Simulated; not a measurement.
# Resistance of the fcc Cu(111) / fcc Pt(111) interface

Aim: the specific resistance of the fcc Cu(111) / fcc Pt(111) interface. Experiment: current-perpendicular-to-plane resistances of sputtered multilayers at 4.2 K give 2AR = 1.5 ± 0.1 fΩ m² (J. Bass, CPP magnetoresistance of magnetic multilayers: a critical review, arXiv:1511.07387 (2015), Table 10). Those interfaces are textured, rough and intermixed over some layers.

Main program and level: unnamed code; plane-wave DFT, PBE, PAW files; ballistic transport by layer matching (Landauer), zero bias, in the first sound run; inputs show where later runs differ.

### 1. Starting point

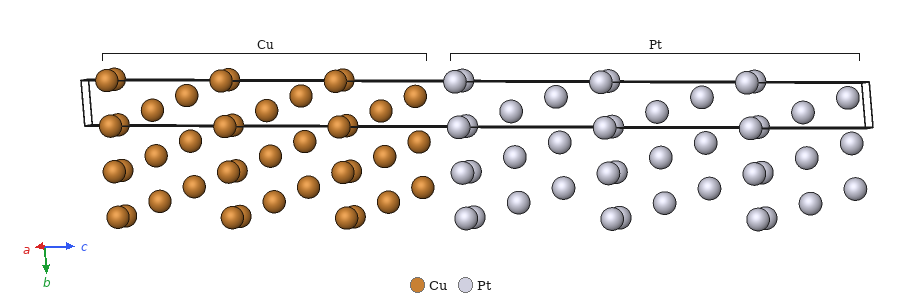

The starting structure, seen from the side, with the c axis across the page (copper orange, platinum light grey). 1×3×1 cells are drawn. Some periodic images of atoms are drawn too.

The cell holds 18 atoms: 9 Cu and 9 Pt. Its edges and angles: a = 2.665 Å, b = 2.665 Å, c = 39.357 Å, α = 90.0°, β = 90.0°, γ = 120.0°. It derives from Cu and Pt. Regions: Cu, 9 atoms (9 Cu); Pt, 9 atoms (9 Pt). The structure's axis is c.

### 2. Transmission: PBE

Both metals share one in-plane lattice, the mean of the two, each at its own atomic volume. The two leads are named in the middle of each metal, so that only one of the cell's two interfaces is crossed. The mesh across the current, 54×54, is finer than the density's, because channels open and close sharply across the zone. Energies from -0.27 to 0.27 eV in steps of 0.036 eV cover the slope of the Fermi function at 300 K, so the program can form a conductance.

input.yaml

```yaml
crystal:
  lattice:
    - [2.6646470521, 0.0, 0.0]
    - [-1.332323526, 2.3076520392, 0.0]
    - [0.0, 0.0, 39.3568880088]
  atoms:
    - { symbol: Cu, position: [0.0, 0.0, 0.025408513] }
    - { symbol: Cu, position: [0.3333333333, 0.6666666667, 0.0742085026] }
    - { symbol: Cu, position: [0.6666666667, 0.3333333333, 0.1230084922] }
    - { symbol: Cu, position: [0.0, 0.0, 0.1718084819] }
    - { symbol: Cu, position: [0.3333333333, 0.6666666667, 0.2206084715] }
    - { symbol: Cu, position: [0.6666666667, 0.3333333333, 0.2694084611] }
    - { symbol: Cu, position: [0.0, 0.0, 0.3182084507] }
    - { symbol: Cu, position: [0.3333333333, 0.6666666667, 0.3670084404] }
    - { symbol: Cu, position: [0.6666666667, 0.3333333333, 0.41580843] }
    - { symbol: Pt, position: [0.0, 0.0, 0.4713639855] }
    - { symbol: Pt, position: [0.3333333333, 0.6666666667, 0.533675107] }
    - { symbol: Pt, position: [0.6666666667, 0.3333333333, 0.5959862285] }
    - { symbol: Pt, position: [0.0, 0.0, 0.65829735] }
    - { symbol: Pt, position: [0.3333333333, 0.6666666667, 0.7206084715] }
    - { symbol: Pt, position: [0.6666666667, 0.3333333333, 0.782919593] }
    - { symbol: Pt, position: [0.0, 0.0, 0.8452307145] }
    - { symbol: Pt, position: [0.3333333333, 0.6666666667, 0.9075418359] }
    - { symbol: Pt, position: [0.6666666667, 0.3333333333, 0.9698529574] }
kpoints:
  mp_grid: { grid: [16, 16, 1] }
hamiltonian:
  xc: pbe
scf:
  occupations: { method: fermi_dirac, width: 0.1 }
output:
  transmission:
    leads: [[3, 4], [12, 13]]
    kmesh: [54, 54]
    e_range: [-0.27, 0.27]
    de: 0.036
  write_potential: true
  write_density: true
  volumetric_format: npy
  elf: true
```

Run with:

```bash
$ dft run input.yaml --threads 4 --pin off --max-ram 15360MiB --backend cpu --events-out ev --progress --plain --runs-dir out
```

Numbers of over 12 decimals in the logs are rounded to 6 here.

Output:

```text
Engine: dft, aarch64-unknown-linux-gnu
Pseudopotentials: kind: paw
Pseudopotential: Cu, paw, valence charge 19, recommended cutoff 420 eV (normal), Cu.paw
Pseudopotential: Pt, paw, valence charge 18, recommended cutoff 420 eV (normal), Pt.paw
Functional definition: PBE
  parameter kappa = 0.804
  parameter beta = 0.066725
  exchange = pbe_x(kappa = kappa, mu = beta*pi^2/3)
  correlation = pbe_c(beta = beta)
Crystal: 18 atoms, lattice volume = 242.009 Å³
Basis set: ecut = 420 eV, 4817 PW (Γ)
Bands: 200, of which v1, the nominal top of the filled ones, is band 167 counted from 1 (166 counted from 0)
Symmetry: 12 space group operations
Space group: P-3m1 (ITA 164), of the structure as read, at distance tolerance 6.2e-5 Å
k-points: 30 of 256
Non-local potential: Cu, projectors of the file, l = 0: 3, l = 1: 2, l = 2: 3, l = 3: 1
Non-local potential: Pt, projectors of the file, l = 0: 3, l = 1: 2, l = 2: 2, l = 3: 1
PAW form: soft (Blöchl's): semilocal exchange-correlation on the pseudo side does not see the compensation charge
PAW one-centre angular grid: Cu, 590 points (default); XC on 64 Gauss nodes
PAW one-centre angular grid: Pt, 590 points (default); XC on 64 Gauss nodes
Initial density: superposition of atomic densities (neutral atoms: chi_scale 0, normalization atom), corrected by the library's trained network
Initial wavefunctions: pseudopotential atomic-orbital guess
Functional: x = pbe(κ = 0.804, μ = 0.219515), c = pbe(β = 0.066725)
SCF iter   1: F=—  HF=-172333.074409 eV  |F-HF|=—  |Δ(HF+E_count)|=         —  Δρ=1.02e-2  dr2=4.15e0  ethr=1.77e-3  ⟨swp⟩=5.1  Hψ=19358  notcnv=0  defer=367
preconditioner: auto → Kerker (q_TF=auto, 2.877 Å⁻¹)  [metal: Δε(μ)=0.013 eV  Ē_g=9.674 eV  σ=0.100 eV  W_gap=0.03  n_scr=102 (ndim 8)  ℏωp=32.8 eV  f_vac=0.000  D(μ)=14.56/eV (n_scr^D=178)]
SCF iter   2: F=—  HF=-172333.046361 eV  |F-HF|=—  |Δ(HF+E_count)|=   2.80e-2  Δρ=4.77e-3  dr2=1.66e0  ethr=1.25e-3  ⟨swp⟩=1.0  Hψ=6902  notcnv=0  defer=379
SCF iter   3: F=—  HF=-172333.027064 eV  |F-HF|=—  |Δ(HF+E_count)|=   1.93e-2  Δρ=2.78e-3  dr2=3.47e-1  ethr=4.99e-4  ⟨swp⟩=1.0  Hψ=5451  notcnv=0  defer=383
SCF iter   4: F=—  HF=-172333.022100 eV  |F-HF|=—  |Δ(HF+E_count)|=   4.96e-3  Δρ=1.11e-3  dr2=4.34e-2  ethr=1.04e-4  ⟨swp⟩=1.0  Hψ=5451  notcnv=0  defer=383
SCF iter   5: F=—  HF=-172333.020457 eV  |F-HF|=—  |Δ(HF+E_count)|=   1.64e-3  Δρ=3.43e-4  dr2=3.80e-3  ethr=1.30e-5  ⟨swp⟩=1.0  Hψ=5451  notcnv=0  defer=383
SCF iter   6: F=—  HF=-172333.020321 eV  |F-HF|=—  |Δ(HF+E_count)|=   1.36e-4  Δρ=2.36e-4  dr2=1.98e-4  ethr=1.14e-6  ⟨swp⟩=1.3  Hψ=5639  notcnv=0  defer=383
SCF iter   7: F=—  HF=-172333.020325 eV  |F-HF|=—  |Δ(HF+E_count)|=   3.79e-6  Δρ=9.43e-5  dr2=1.75e-4  ethr=5.94e-8  ⟨swp⟩=2.0  Hψ=9376  notcnv=0  defer=383
SCF iter   8: F=—  HF=-172333.020299 eV  |F-HF|=—  |Δ(HF+E_count)|=   2.60e-5  Δρ=4.08e-5  dr2=4.56e-5  ethr=5.24e-8  ⟨swp⟩=1.1  Hψ=5454  notcnv=0  defer=383
SCF iter   9: F=—  HF=-172333.020535 eV  |F-HF|=—  |Δ(HF+E_count)|=   2.36e-4  Δρ=1.42e-5  dr2=5.62e-6  ethr=1.37e-8  ⟨swp⟩=1.0  Hψ=5770  notcnv=0  defer=397
SCF iter  10: F=—  HF=-172333.020534 eV  |F-HF|=—  |Δ(HF+E_count)|=   2.19e-7  Δρ=5.01e-6  dr2=3.31e-7  ethr=1.69e-9  ⟨swp⟩=1.0  Hψ=5451  notcnv=0  defer=397
SCF iter  11: F=—  HF=-172333.020534 eV  |F-HF|=—  |Δ(HF+E_count)|=   1.60e-8  Δρ=5.16e-6  dr2=1.83e-7  ethr=3.00e-11  ⟨swp⟩=8.5  Hψ=21550  notcnv=0
SCF iter  12: F=-172333.020534 eV  HF=-172333.020534 eV  |F-HF|=4.61e-8  |Δ(HF+E_count)|=   9.34e-9  Δρ=1.76e-6  dr2=4.61e-8  ethr=3.00e-11  ⟨swp⟩=1.3  Hψ=13254  notcnv=0
SCF 1 converged in 12 iterations: F = -172333.020534 eV  dr2 = 4.61e-8
  greatest PAW one-centre occupation: 1.000 electrons in one spin orbital (limit 2), on the Pt atom at site 17 (counted from 0), in its partial waves of l = 0
transmission: 925 of 9214 steps passed
transmission: 1843 of 9214 steps passed
[...]
transmission: 9214 of 9214 steps passed
SCF converged after 12 iterations
Free energy (F): -172333.020534 eV
Harris-Foulkes:  -172333.020534 eV  (|F-HF|=4.61e-8)
Internal energy: -172332.546603 eV  (E = F + TS)
E sigma→0 (E₀):  -172332.783569 eV
Entropy (-TS):   -0.473931 eV (-26.330 meV/atom)
Fermi energy:    20.467112 eV
--- Per-component energies (eV) ---
  E_band       = -4229.505522
  E_kinetic    = 8453.401716
  E_local      = -108646.255230  (includes V_loc(G=0)·N_el)
  E_nonlocal   = 5309.533854
  E_hartree    = 50547.973810
  E_xc         = -3168.004162
  E_vxc        = -3773.815408  (∫ρ·V_xc dr)
  E_paw        = -100055.026318  (= ΣΔE_a)
  E_vpaw       = -6668.372745  (= ΣTr[D̂ρ^β])
  E_aug_tail   = 0.004326  (compensation charges beyond the density's cutoff)
  E_ewald      = -24774.174598
  E_smearing   = -0.473931  (= −TS)
  E_closure    = -0.000000  (closes the sum)
  Σ components = -172333.020534   (vs F -172333.020534, Δ=0.00e0)
--- Band table (eV; the first three rows and the last of 30) ---
  k-point 0: bands = [... 163 lower, 19.1964, 19.2914, 19.2914, 19.4321, 19.4321, 19.4952, 19.6192, 19.6192, ... 29 higher]
  k-point 1: bands = [... 163 lower, 19.1304, 19.2079, 19.2568, 19.4144, 19.4456, 19.5082, 19.6101, 19.8039, ... 29 higher]
  k-point 2: bands = [... 163 lower, 19.0284, 19.1509, 19.2590, 19.3487, 19.5705, 19.5915, 19.7399, 19.8101, ... 29 higher]
  k-point 29: bands = [... 163 lower, 22.1898, 22.6020, 23.0819, 23.3693, 23.4685, 23.6432, 23.8227, 24.2323, ... 29 higher]
--- Transmission ---
  basis      : 55 plane waves across, 34 finite elements along
  points     : 271, standing for a mesh of 54 x 54
  filling    : by the input's occupations and mesh, since the crystals that have channels conduct as metals do. If one of these is a semiconductor, that mesh has misplaced its level
  energies   : 16 from -0.270000 to 0.270000 eV about the Fermi level, 0.036000 eV apart; the leads are filled to 0.000000 eV, and channels, transmission and decay are at 0.018000 eV
  crystal 0  : Cu1, at the sites [3, 4], period 1.9206 Å, over 17.29 Å; its Hamiltonian steps by up to 1.5 meV
    offset         : up to 0.0000 Å between an atom of the period and one for which it stands
    filled         : 17.4 meV over the level at which it is neutral
    channels       : 8.840878e-1 a spin
    conductance    : 1.1152e15 S/m² at 300 K; may be off by some 0.0 % by where its bands' edges are placed, 0.9 % from the k-mesh, 0.3 % from the distance to neutral
    slowest decay  : 0.0971 /Å at (0.2778, 0.2778)
  crystal 1  : Pt1, at the sites [12, 13], period 2.4524 Å, over 22.07 Å; its Hamiltonian steps by up to 2.2 meV
    offset         : up to 0.0000 Å between an atom of the period and one for which it stands
    filled         : 25.1 meV over the level at which it is neutral
    channels       : 1.053498e0 a spin
    conductance    : 1.3589e15 S/m² at 300 K; may be off by some 0.0 % by where its bands' edges are placed, 1.4 % from the k-mesh, 2.6 % from the distance to neutral
    slowest decay  : 0.0310 /Å at (0.1852, 0.1852)
  junction   : crystal 0 to crystal 1, 8.94 to 26.44 Å
    transmission   : 6.335006e-1 a spin
    conductance    : 8.0111e14 S/m² at 300 K (8.0732e14 on every other point, 8.0354e14 on every other energy)
    error estimate : 0.3 % from the energy spacing and 1.1 % from band edges of the leads and from resonances (wavevectors taken as independent; lower de), 1.2 % from the k-mesh, 0.5 % from the steps of its leads' Hamiltonians or their offsets (lay more layers), 1.0 % from the distance to neutral
    resistance     : 4.3197e-4 Ω µm² beyond half of each lead's own
```

It took 3.3 min on 4 threads of Arm Neoverse V1, shared host; peak memory 1.8 GiB; 11 min of CPU time.

This step gave:

- free energy: -172333.0205 eV
- energy at zero smearing: -172332.7836 eV
- Fermi energy: 20.47 eV
- cell area: 6.149 Å²
- step of the lead's potential: 1.5 meV
- ballistic conductance of the lead: 1.12e15 S/m²
- estimated errors of the lead's conductance: 0, 0.9, 0.3 % (band edges, k-mesh, distance from neutral)
- lead conductance per cell: 0.8851 G₀
- step of the upper lead's potential: 2.2 meV
- ballistic conductance of the upper lead: 1.36e15 S/m²
- conductance of the junction: 8.01e14 S/m²
- junction conductance per cell: 0.6358 G₀
- estimated errors of the junction's conductance: 0.3, 1.1, 1.2, 0.5, 1 % (energy step, band edges, k-mesh, leads' steps, distance from neutral)
- area resistance that the stack adds (contact term taken off, spin by spin): 0.4320 fΩ m²

Per spin. Table of transmission, zone mean by energy, zero at the Fermi level:

| energy (eV) | transmission, zone mean |
| --- | --- |
| -0.270 | 0.708 |
| -0.234 | 0.707 |
| -0.198 | 0.699 |
| -0.162 | 0.692 |
| -0.126 | 0.679 |
| -0.090 | 0.664 |
| -0.054 | 0.647 |
| -0.018 | 0.639 |
| 0.018 | 0.634 |
| 0.054 | 0.625 |
| 0.090 | 0.614 |
| 0.126 | 0.603 |
| 0.162 | 0.595 |
| 0.198 | 0.585 |
| 0.234 | 0.578 |
| 0.270 | 0.567 |

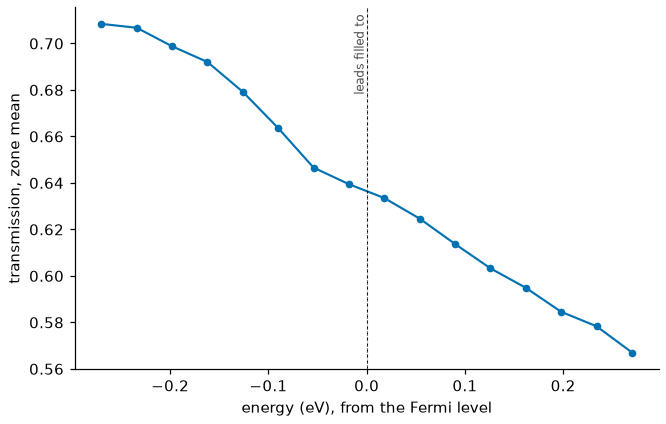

Transmission, zone mean, plotted against energy.

Per spin. The open channels, zone mean by energy, zero at the Fermi level:

| energy (eV) | lead | upper lead |
| --- | --- | --- |
| -0.270 | 0.847 | 1.57 |
| -0.234 | 0.872 | 1.53 |
| -0.198 | 0.876 | 1.45 |
| -0.162 | 0.876 | 1.37 |
| -0.126 | 0.876 | 1.35 |
| -0.090 | 0.876 | 1.27 |
| -0.054 | 0.880 | 1.12 |
| -0.018 | 0.880 | 1.08 |
| 0.018 | 0.884 | 1.05 |
| 0.054 | 0.907 | 1.05 |
| 0.090 | 0.909 | 1.03 |
| 0.126 | 0.909 | 0.998 |
| 0.162 | 0.909 | 0.992 |
| 0.198 | 0.909 | 0.959 |
| 0.234 | 0.908 | 0.914 |
| 0.270 | 0.910 | 0.879 |

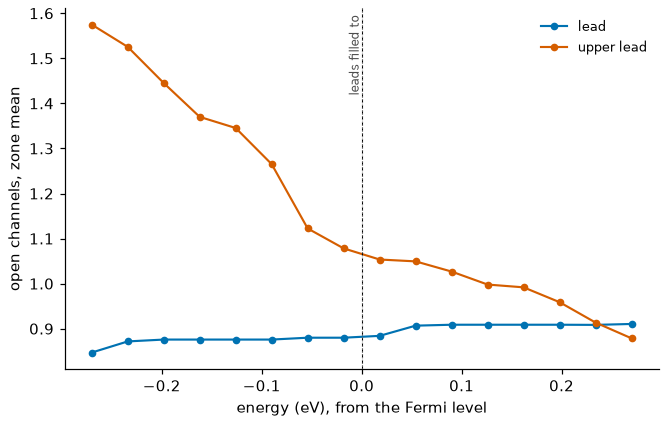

Open channels, zone mean against energy.

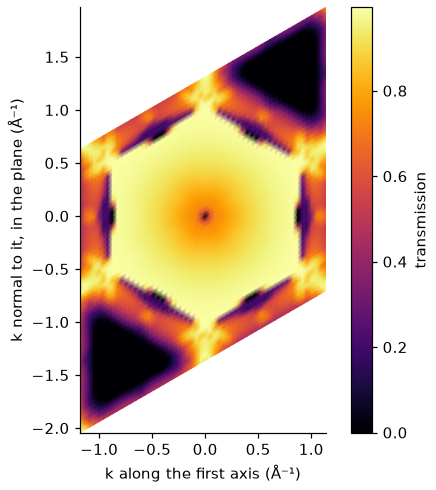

Transmission over k1 and k2. At -0.0180 eV from the Fermi level (the log's summary may quote the solved energy on the other side of it).

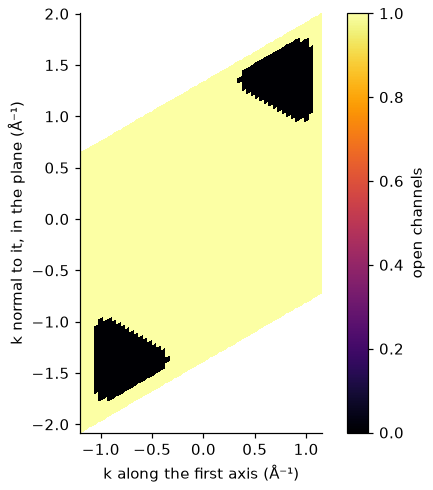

Open channels over k1 and k2. At -0.0180 eV from the Fermi level (the log's summary may quote the solved energy on the other side of it).

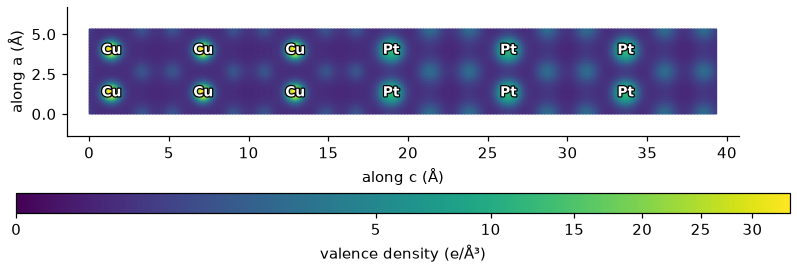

Valence density in the ca plane at fractional y = 0.000, with atoms of Cu and Pt within 0.2 Å of it. It is the smooth field of the valence electrons, not physical close to the nuclei. The map starts off the cell's origin, so that atoms lie inside it. The colour scale is stretched toward low values.

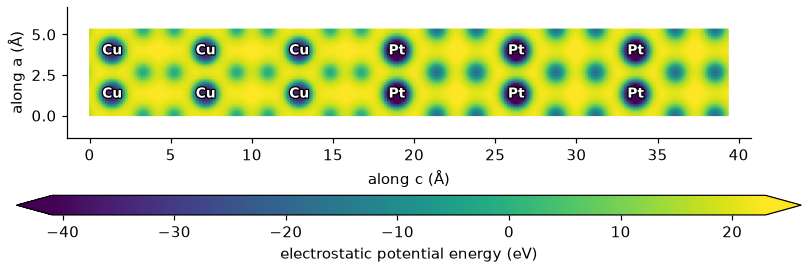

Electrostatic potential energy in the ca plane at fractional y = 0.000, with atoms of Cu and Pt within 0.2 Å of it. With pseudopotentials it is smooth inside the atoms' cores, unlike the true potential. The map starts off the cell's origin, so that atoms lie inside it.

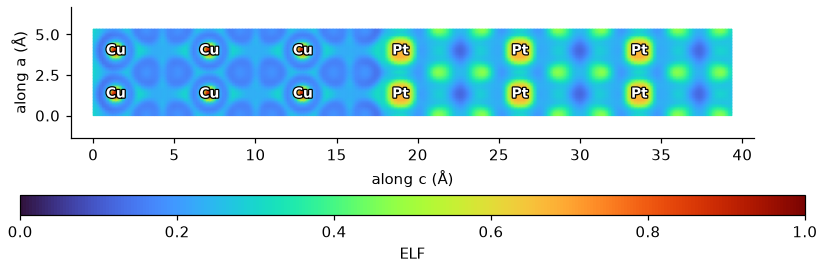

ELF in the ca plane at fractional y = 0.000, with atoms of Cu and Pt within 0.2 Å of it. It is the smooth field of the valence electrons, not physical close to the nuclei. The map starts off the cell's origin, so that atoms lie inside it.

The larger of the two leads' potential steps is 2.2 meV from period to period, small in itself. The program estimates the junction's conductance to 1.2 % from the k-mesh, 1 % from the leads' distance from neutral and 0.5 % from their steps.

### 3. Resistance: PBE

This step: plane-wave DFT, PBE, PAW files; ballistic transport by layer matching (Landauer), zero bias; specific resistance of one interface, 1/T less the mean of the leads' 1/N.

Numbers from this step:

```
area resistance                                           : 0.4319 fΩ m²
T over the leads' mean channel count                      : 0.6479
twice the interface resistance (2AR, or 2AR* for magnets) : 0.8638 fΩ m²
```

Twice the interface resistance is 0.864 fΩ m² here, against 1.5 measured.

By hand, with T and the leads' channels N averaged over the energies near the Fermi level: RA = A (h/2e²)(1/T − ½[1/N₁ + 1/N₂]) = 6.149×10⁻²⁰ m² × 12 906 Ω × (1/0.6360 − ½[1/0.8877 + 1/1.076]) = 0.432 fΩ m².

### 4. Transmission: PBE, coarse mesh, least span asked of the mesh across the current 40 Å

The same cell on a mesh a third as fine shows what a quick run would give. To save time only the energies from -0.06 to 0.06 eV are solved. The mesh is 18×18 and the cutoff, the files' own for this level, 420 eV.

This step: plane-wave DFT, PBE, PAW files; ballistic transport by layer matching (Landauer), zero bias.

Edit input.yaml of step 2 so:

```diff
@@ -33,5 +33,5 @@
     leads: [[3, 4], [12, 13]]
-    kmesh: [54, 54]
-    e_range: [-0.27, 0.27]
-    de: 0.036
+    kmesh: [18, 18]
+    e_range: [-0.06, 0.06]
+    de: 0.04
   write_potential: true
@@ -39,2 +39 @@
   volumetric_format: npy
-  elf: true
```

Output:

```text
[...]
Crystal: 18 atoms, lattice volume = 242.009 Å³
Basis set: ecut = 420 eV, 4817 PW (Γ)
Bands: 200, of which v1, the nominal top of the filled ones, is band 167 counted from 1 (166 counted from 0)
Symmetry: 12 space group operations
[...]
k-points: 30 of 256
[...]
SCF iter   1: F=—  HF=-172333.074409 eV  |F-HF|=—  |Δ(HF+E_count)|=         —  Δρ=1.02e-2  dr2=4.15e0  ethr=1.77e-3  ⟨swp⟩=5.1  Hψ=19358  notcnv=0  defer=367
[...]
SCF iter  12: F=-172333.020534 eV  HF=-172333.020534 eV  |F-HF|=4.61e-8  |Δ(HF+E_count)|=   9.34e-9  Δρ=1.76e-6  dr2=4.61e-8  ethr=3.00e-11  ⟨swp⟩=1.3  Hψ=13254  notcnv=0
SCF 1 converged in 12 iterations: F = -172333.020534 eV  dr2 = 4.61e-8
[...]
transmission: 130 of 1258 steps passed
transmission: 258 of 1258 steps passed
[...]
transmission: 1258 of 1258 steps passed
SCF converged after 12 iterations
Free energy (F): -172333.020534 eV
[...]
Internal energy: -172332.546603 eV  (E = F + TS)
E sigma→0 (E₀):  -172332.783569 eV
Entropy (-TS):   -0.473931 eV (-26.330 meV/atom)
Fermi energy:    20.467112 eV
[...]
--- Band table (eV; the first three rows and the last of 30) ---
  k-point 0: bands = [... 163 lower, 19.1964, 19.2914, 19.2914, 19.4321, 19.4321, 19.4952, 19.6192, 19.6192, ... 29 higher]
  k-point 1: bands = [... 163 lower, 19.1304, 19.2079, 19.2568, 19.4144, 19.4456, 19.5082, 19.6101, 19.8039, ... 29 higher]
  k-point 2: bands = [... 163 lower, 19.0284, 19.1509, 19.2590, 19.3487, 19.5705, 19.5915, 19.7399, 19.8101, ... 29 higher]
  k-point 29: bands = [... 163 lower, 22.1898, 22.6020, 23.0819, 23.3693, 23.4685, 23.6432, 23.8227, 24.2323, ... 29 higher]
--- Transmission ---
  basis      : 55 plane waves across, 34 finite elements along
  points     : 37, standing for a mesh of 18 x 18
[...]
channels       : 8.456790e-1 a spin
    conductance    : none, the energies end too early or step too widely for 300 K: set another output.transmission.e_range or a lower de, or, where they end at an eighth of basis.ecutwfc, a higher one
    slowest decay  : 0.1116 /Å at (0.3889, 0.1667)
[...]
channels       : 1.055556e0 a spin
[...]
slowest decay  : 0.0800 /Å at (0.3333, 0.2778)
  junction   : crystal 0 to crystal 1, 8.94 to 26.44 Å
    transmission   : 6.098771e-1 a spin
[...]
```

Elapsed: 40 s, on 4 threads; peak memory 1.8 GiB.

The run finished; it serves as a test, and its numbers are not taken as the result.

### 5. Resistance: PBE, coarse mesh

This step: plane-wave DFT, PBE, PAW files; ballistic transport by layer matching (Landauer), zero bias; specific resistance of one interface, 1/T less the mean of the leads' 1/N.

This step gave:

| Quantity | Value |
| --- | --- |
| area resistance | 0.4938 fΩ m² |
| T over the leads' mean channel count | 0.6135 |
| twice the interface resistance (2AR, or 2AR* for magnets) | 0.9877 fΩ m² |

Twice the interface resistance is 0.988 fΩ m² here, against 0.864 in the first run; 61.4 % of the two leads' mean channel count pass, 64.8 % before.

(Continued in part 2 of 3.)

[Logs are printed without paths, hosts, clocks, repeated set-up lines and the standing remarks that a program may print on its own settings, such as how far it seeks lower states.]

[Hosts, paths, dates, database ids (printed as entryN), source tags and the programs' standing remarks are cut or masked in the printed files.]
